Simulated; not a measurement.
**PH− (doublet): one geometry, many settings at distance P1–H2 = 2.339 Å**

What do other methods and options give for PH− (doublet) at this geometry, and how long do they take?

Program: an electronic-structure code, Gaussian basis. Level of theory: the settings change from run to run. These are calculated values, not measurements.

20 further runs of the same task are left out: 1 for a known fault of the program, 16 that didn't finish, 3 set aside as unsound or not needed.

**1. What is computed**

The geometry derives from a PBE0/def2-TZVPD stationary point (not a proven minimum). One bond is set to the value named and the two fragments are kept rigid.

2 atoms, charge -1, spin multiplicity 2.

Atoms are counted from 1 here; the program's logs count them from 0.

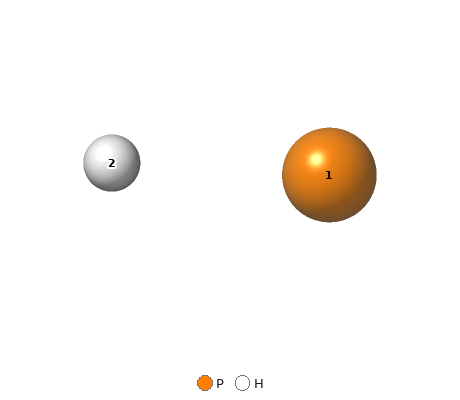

The structure; phosphorus orange, hydrogen white; atoms are numbered from 1 in the order of the file.

**2. HF/def2-TZVP**

File in.yaml:

```yaml
crystal:
  periodic: [false, false, false]
  atoms:
    - {symbol: P, position_ang: [0.000000, 0.000000, 0.000000]}
    - {symbol: H, position_ang: [0.000000, 0.000000, 2.339000]}
basis:
  gaussian: {orbitals: def2-TZVP}
total_charge: -1
magnetization: {spin_polarized: true, initial_magnetization: 1}
hamiltonian: {xc: hf}
output: {forces: true, orbitals: {seedname: orbitals}}
```

Started as:

```sh
$ dft run in.yaml --threads 1 --pin off --events-out ev --progress --plain --max-ram 2393MiB
```

Standard output:

```text
Functional definition: HF
  name "HF"
  cite "Fock, Z. Phys. 61, 126 (1930) doi:10.1007/BF01340294"
  parent pbe
  exchange = exact_x
  correlation = 0
384 factors; their error is unknown
mean field evaluation 1: about -9283.4869 eV, gradient 8.9e0 eV
mean field evaluation 2: about -9284.1542 eV, gradient 3.9e0 eV
mean field evaluation 4: about -9284.2883 eV, gradient 5.7e-1 eV
mean field evaluation 8: about -9284.2611 eV, gradient 1.9e-1 eV
mean field evaluation 16: about -9284.6555 eV, gradient 2.3e-5 eV
mean field evaluation 32: about -9284.6555 eV, gradient 3.4e-6 eV
mean field evaluation 64: about -9282.2667 eV, gradient 2.0e0 eV
mean field evaluation 96: about -9284.4541 eV, gradient 6.6e-4 eV
mean field evaluation 128: about -9284.3062 eV, gradient 3.3e-2 eV
mean field -9284.65550947 eV, -341.2047966073 hartree, gradient 9.0e-6 eV, S^2 1.338333; 7 other end points of the search recorded, 0 dependent functions left out
the calculation of the forces begins
reference -9284.65550947 eV, -341.2047966073 hartree; 9, 8 occupied and 34, 35 virtual orbitals, 384 factors
Total energy: -9284.65550947 eV, -341.2047966073 hartree
Atom 0 at     0.000000     0.000000     0.000000 Å, force     0.000000    -0.000000     1.120196 eV/Å
Atom 1 at     0.000000     0.000000     2.339000 Å, force    -0.000000     0.000000    -1.120196 eV/Å
Dipole moment:    -0.000000     0.000000    -0.244176 e Å
```

Run time: 0.54 s. Hardware: 1 thread of Arm Neoverse V2, shared host.

From the report: ⟨S²⟩ of the determinant 1.338 (pure doublet: 0.75). The determinant is far from a pure spin state, so its energy mixes those of several spin states (harmless only where they are near-degenerate, as at dissociation).

**3. BCCD on UHF/6-31++G****

File in.yaml:

```yaml
crystal:
  periodic: [false, false, false]
  atoms:
    - {symbol: P, position_ang: [0.000000, 0.000000, 0.000000]}
    - {symbol: H, position_ang: [0.000000, 0.000000, 2.339000]}
basis:
  gaussian: {orbitals: "6-31++G**"}
total_charge: -1
magnetization: {spin_polarized: true, initial_magnetization: 1}
hamiltonian: {pseudopotentials: {relativity: scalar}}
correlation: {method: bccd, electrons: outside_noble_gas}
accuracy: high
scf: {lower_state_search: off}
```

Launched as before.

Standard output (excerpt; [...] marks lines left out):

```text
Functional definition: HF
  name "HF"
  cite "Fock, Z. Phys. 61, 126 (1930) doi:10.1007/BF01340294"
  parent pbe
[...]
443 factors; integrals over basis functions are off by at most 4.1e-9 eV
[...]
mean field -9304.17321048 eV, -341.9220588901 hartree, gradient 5.7e-8 eV, S^2 1.373892; 0 other end points of the search recorded, 0 dependent functions left out
5 core orbitals not correlated: weight in the atoms' cores, before any rotation towards them, 1.000 or more for the frozen orbitals, at most 0.000 for the correlated occupied ones
reference -9304.17321048 eV, -341.9220588901 hartree; 4, 3 occupied and 20, 21 virtual orbitals, 443 factors
second order -2.17381477 eV of doubles, -0.00000000 eV of singles
cycle   1  -2.57810680 eV  change   -4.0e-1 eV  update   6.7e-2
[...]
cycle  36  -3.03798843 eV  change   4.1e-10 eV  update  4.1e-10
Total energy: -9307.21119891 eV, -342.0337029058 hartree
Relativity: scalar
Checks for a lower state left out: stability, starts, cluster_reference, orbital_swaps, neighbouring_geometries, increment
```

Wall time 0.66 s (1 thread of Arm Neoverse V2, shared host).

From the report: ⟨S²⟩ of the determinant 1.374 (pure doublet: 0.75); correlation -3.0380 eV; largest double amplitude 0.14. The determinant is far from a pure spin state, so its energy mixes those of several spin states (harmless only where they are near-degenerate, as at dissociation).

**4. NEVPT4(SD)(7,5)/cc-pVDZ**

File in.yaml:

```yaml
crystal:
  periodic: [false, false, false]
  atoms:
    - {symbol: P, position_ang: [0.000000, 0.000000, 0.000000]}
    - {symbol: H, position_ang: [0.000000, 0.000000, 2.339000]}
basis:
  gaussian: {orbitals: cc-pVDZ}
total_charge: -1
magnetization: {spin_polarized: false, initial_magnetization: 1}
correlation: {method: fic_nevpt4_sd, electrons: outside_noble_gas, active_space: {window: {electrons: 7, orbitals: 5}}}
scf: {lower_state_search: light}
```

The command is unchanged.

Standard output:

```text
Functional definition: HF
  name "HF"
  cite "Fock, Z. Phys. 61, 126 (1930) doi:10.1007/BF01340294"
  parent pbe
  exchange = exact_x
  correlation = 0
236 factors; integrals over basis functions are off by at most 2.2e-3 eV
mean field evaluation 1: about -9283.2988 eV, gradient 9.3e0 eV
mean field evaluation 2: about -9283.3374 eV, gradient 9.0e0 eV
mean field evaluation 4: about -9283.7840 eV, gradient 7.4e-1 eV
mean field evaluation 8: about -9283.7930 eV, gradient 3.0e-3 eV
mean field evaluation 16: about -9283.7930 eV, gradient 2.0e-2 eV
mean field -9283.79302318 eV, -341.1731008209 hartree, gradient 1.1e-6 eV, S^2 0.750000; 2 other end points of the search recorded, 0 dependent functions left out
reference -9283.79302318 eV, -341.1731008209 hartree; 9, 8 occupied and 14, 15 virtual orbitals, 236 factors
state -9284.81291522 eV, -341.2105811621 hartree
state -9284.81291522 eV, -341.2105811621 hartree; corrected -9287.61554085 eV, -341.3135757542 hartree
Total energy: -9287.61554085 eV, -341.3135757542 hartree
```

It took 0.39 s on 1 thread of Arm Neoverse V2, shared host.

From the report: 13 determinants; active occupations 2.00, 2.00, 1.84, 1.00, 0.17.

**5. CCSDT(Q)/B on UHF/6-31++G****

File in.yaml:

```yaml
crystal:
  periodic: [false, false, false]
  atoms:
    - {symbol: P, position_ang: [0.000000, 0.000000, 0.000000]}
    - {symbol: H, position_ang: [0.000000, 0.000000, 2.339000]}
basis:
  gaussian: {orbitals: "6-31++G**"}
total_charge: -1
magnetization: {spin_polarized: true, initial_magnetization: 1}
correlation: {method: ccsdt_q_b, electrons: outside_noble_gas}
scf: {lower_state_search: full}
```

Launched as before.

Standard output (excerpt; [...] marks lines left out):

```text
Functional definition: HF
  name "HF"
  cite "Fock, Z. Phys. 61, 126 (1930) doi:10.1007/BF01340294"
  parent pbe
[...]
421 factors; integrals over basis functions are off by at most 2.3e-7 eV
[...]
mean field -9284.26280758 eV, -341.1903650790 hartree, gradient 2.5e-6 eV, S^2 1.373544; 38 other end points of the search recorded, 0 dependent functions left out
determinant -9284.26280758 eV, -341.1903650790 hartree, with singles and doubles -9287.26903772 eV, -341.3008419992 hartree
determinant -9283.98068593 eV, -341.1799972999 hartree, with singles and doubles -9287.20024748 eV, -341.2983140046 hartree
determinant -9283.78529508 eV, -341.1728168184 hartree, with singles and doubles -9286.56824380 eV, -341.2750882975 hartree
determinant -9283.50838098 eV, -341.1626404130 hartree, with singles and doubles -9286.36314829 eV, -341.2675511765 hartree
[...]
determinant -9283.98068593 eV, -341.1799972999 hartree, with singles and doubles -9287.24979555 eV, -341.3001348625 hartree
determinant -9283.83741758 eV, -341.1747322852 hartree, with singles and doubles -9287.29262126 eV, -341.3017086781 hartree
determinant -9283.83741758 eV, -341.1747322852 hartree, with singles and doubles -9287.29683035 eV, -341.3018633595 hartree
5 core orbitals not correlated: weight in the atoms' cores, before any rotation towards them, 1.000 or more for the frozen orbitals, at most 0.000 for the correlated occupied ones
reference -9284.26280758 eV, -341.1903650790 hartree; 4, 3 occupied and 20, 21 virtual orbitals, 421 factors
second order -2.17049262 eV of doubles, -0.00000000 eV of singles
cycle   1  -2.55275524 eV  change   -3.8e-1 eV  update   7.2e-2
[...]
cycle  28  -3.23556963 eV  change    1.3e-7 eV  update   1.3e-7
perturbative correction -0.00831906 eV, -0.0003057200 hartree
Total energy: -9287.50669627 eV, -341.3095757898 hartree
```

Run time: 6.5 s. Hardware: 1 thread of Arm Neoverse V2, shared host.

From the report: ⟨S²⟩ of the determinant 1.374 (pure doublet: 0.75); correlation -3.2439 eV; T1 0.102; largest double amplitude 0.21. The determinant is far from a pure spin state, so its energy mixes those of several spin states (harmless only where they are near-degenerate, as at dissociation).

**6. CCSDT(Q)/6-31G***

File in.yaml:

```yaml
crystal:
  periodic: [false, false, false]
  atoms:
    - {symbol: P, position_ang: [0.000000, 0.000000, 0.000000]}
    - {symbol: H, position_ang: [0.000000, 0.000000, 2.339000]}
basis:
  gaussian: {orbitals: "6-31G*"}
total_charge: -1
magnetization: {spin_polarized: false, initial_magnetization: 1}
hamiltonian: {xc: {name: PBE0}}
correlation: {method: ccsdt_q, electrons: valence}
```

Launched as before.

Standard output (excerpt; [...] marks lines left out):

```text
Functional definition: PBE0
  name "PBE0"
  cite "Adamo & Barone, J. Chem. Phys. 110, 6158 (1999) doi:10.1063/1.478522"
  cite "Perdew, Burke & Ernzerhof, Phys. Rev. Lett. 77, 3865 (1996) doi:10.1103/PhysRevLett.77.3865"
  parent pbe
[...]
317 factors; integrals over basis functions are off by at most 5.9e-8 eV
[...]
mean field -9297.16725914 eV, -341.6645949272 hartree, gradient 2.5e-6 eV, S^2 0.750000; 0 other end points of the search recorded, 0 dependent functions left out
unrestricted determinant -9283.79834597 eV, -341.1732964299 hartree, S^2 1.3601
5 core orbitals not correlated: weight in the atoms' cores, before any rotation towards them, 1.000 or more for the frozen orbitals, at most 0.000 for the correlated occupied ones
reference -9283.09102476 eV, -341.1473028550 hartree; 4, 3 occupied and 12, 13 virtual orbitals, 317 factors
second order -2.62629526 eV of doubles, -0.15725932 eV of singles
cycle   1  -3.15504034 eV  change   -3.8e-1 eV  update   9.5e-2
[...]
cycle  18  -3.64258043 eV  change    2.9e-7 eV  update   2.8e-7
perturbative correction -0.00356594 eV, -0.0001310457 hartree
Total energy: -9286.73717113 eV, -341.2812962626 hartree
```

It took 2.4 s on 1 thread of Arm Neoverse V2, shared host.

From the report: correlation -3.6461 eV; T1 0.027; largest double amplitude 0.28. The orbitals are Kohn-Sham ones, so correlation energy and T1 don't compare with those on Hartree-Fock orbitals.

**7. CASSCF(15,9)/6-31++G****

File in.yaml:

```yaml
crystal:
  periodic: [false, false, false]
  atoms:
    - {symbol: P, position_ang: [0.000000, 0.000000, 0.000000]}
    - {symbol: H, position_ang: [0.000000, 0.000000, 2.339000]}
basis:
  gaussian: {orbitals: "6-31++G**"}
total_charge: -1
magnetization: {spin_polarized: false, initial_magnetization: 1}
correlation: {active_space: {window: {electrons: 15, orbitals: 9}}}
```

Same command.

Standard output:

```text
Functional definition: HF
  name "HF"
  cite "Fock, Z. Phys. 61, 126 (1930) doi:10.1007/BF01340294"
  parent pbe
  exchange = exact_x
  correlation = 0
251 factors; integrals over basis functions are off by at most 3.1e-4 eV
mean field evaluation 1: about -9282.3802 eV, gradient 1.3e1 eV
mean field evaluation 2: about -9282.4079 eV, gradient 1.3e1 eV
mean field evaluation 4: about -9283.7347 eV, gradient 1.3e0 eV
mean field evaluation 8: about -9283.7663 eV, gradient 1.2e-1 eV
mean field evaluation 16: about -9283.6757 eV, gradient 2.6e0 eV
mean field evaluation 32: about -9280.6557 eV, gradient 1.5e1 eV
mean field evaluation 64: about -9282.1101 eV, gradient 5.1e-1 eV
mean field evaluation 96: about -9276.8916 eV, gradient 9.9e0 eV
mean field -9283.76666450 eV, -341.1721321573 hartree, gradient 7.6e-6 eV, S^2 0.750000; 9 other end points of the search recorded, 0 dependent functions left out
reference -9283.76666450 eV, -341.1721321573 hartree; 9, 8 occupied and 20, 21 virtual orbitals, 251 factors
state -9284.85032891 eV, -341.2119560900 hartree
Total energy: -9284.85032891 eV, -341.2119560900 hartree
```

Run time: 0.6 s. Hardware: 1 thread of Arm Neoverse V2, shared host.

From the report: 324 determinants; active occupations 2.00, 2.00, 2.00, 2.00, 2.00, 2.00, 1.82, 1.00, 0.19.

**8. All runs side by side**

Where basis and cores are those of an earlier FCI/6-31++G** run (-9287.5088 eV), and the state is the same kind, the miss against it is given.

```tsv
level	correlated	functions	energy (eV)	from FCI (meV)	time
HF/def2-TZVP		43	-9284.6555		0.54 s
BCCD on UHF/6-31++G** (relativity set)	outside noble gas	29	-9307.2112		0.66 s
NEVPT4(SD)(7,5)/cc-pVDZ	outside noble gas	23	-9287.6155		0.39 s
CCSDT(Q)/B on UHF/6-31++G**	outside noble gas	29	-9287.5067	2.1	6.5 s
CCSDT(Q)/6-31G* (on PBE0 orbitals)	valence	21	-9286.7372		2.4 s
CASSCF(15,9)/6-31++G**		29	-9284.8503	2658.5	0.6 s
```

**9. Results**

| quantity | value |
| --- | --- |
| runs | 6 |
| quickest | NEVPT4(SD)(7,5)/cc-pVDZ, 0.39 s |
| slowest | CCSDT(Q)/B on UHF/6-31++G**, 6.5 s |

**Reading.** Total energies in different bases, with other cores or another treatment of relativity can't be set against each other. CCSDT(Q)/B on UHF/6-31++G** took 17 times as long as NEVPT4(SD)(7,5)/cc-pVDZ; the jobs differ in more than the method. Hartree-Fock, CASSCF and CASCI lack dynamic correlation by design.
